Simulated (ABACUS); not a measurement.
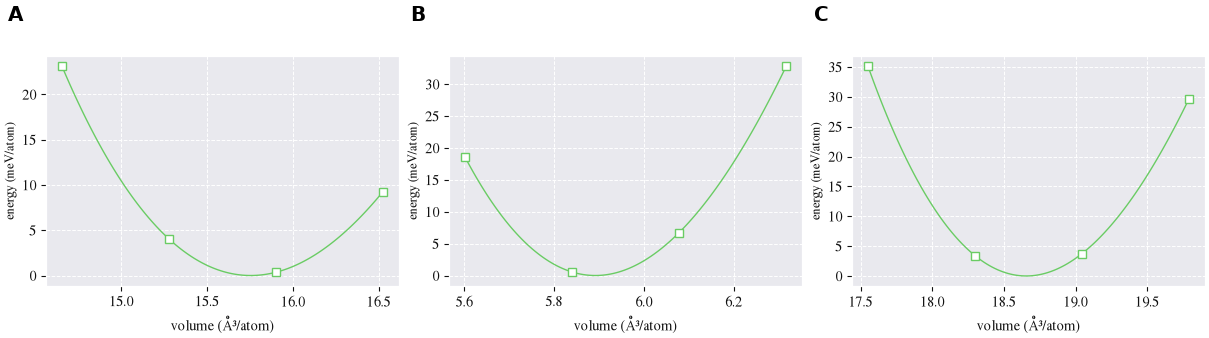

Each panel shows the energy against volume for one of these solids: BN, F-43m (No. 216); HPbNO₄, P1 (No. 1); PtS, P4_2/mmc (No. 131).

Computed with ABACUS 3.10.1: DFT in plane waves or numerical atomic orbitals with pseudopotentials, no spin polarisation; energies at scaled volumes of the given cell, shape and fractions fixed, counted from the fit's minimum, third-order Birch-Murnaghan fit. Level: r2SCAN.

Q: Which panel belongs to which solid?

A: A is HPbNO₄ (energy from 0.36 meV/atom to 23.11 meV/atom, V0 15.75 Å³/atom, B0 85.3 GPa); B is BN (energy from 0.55 meV/atom to 32.81 meV/atom, V0 5.892 Å³/atom, B0 384 GPa); C is PtS (energy from 3.40 meV/atom to 35.09 meV/atom, V0 18.66 Å³/atom, B0 154 GPa).

For BN, limits of the calculation: home made orbitals.

For HPbNO₄, limits of the calculation: home made orbitals; spin-orbit coupling left out, heavy elements; shape and atomic fractions are frozen while scaling, which makes layered, chain and framework solids too stiff.

For PtS, limits of the calculation: spin-orbit coupling left out, heavy elements; shape and atomic fractions are frozen while scaling, which makes layered, chain and framework solids too stiff.

Time and hardware: 14 of the runs behind this (r2SCAN equation of state; inputs of 2 to 7 atoms) took 12 s to 3.5 min of wall time each (median 38 s), on 4 MPI ranks of various AMD EPYC and Intel Xeon processors. Launch command of the longest: `OMP_NUM_THREADS=1 mpirun -np 4 abacus > log`. The hosts were shared with other jobs.
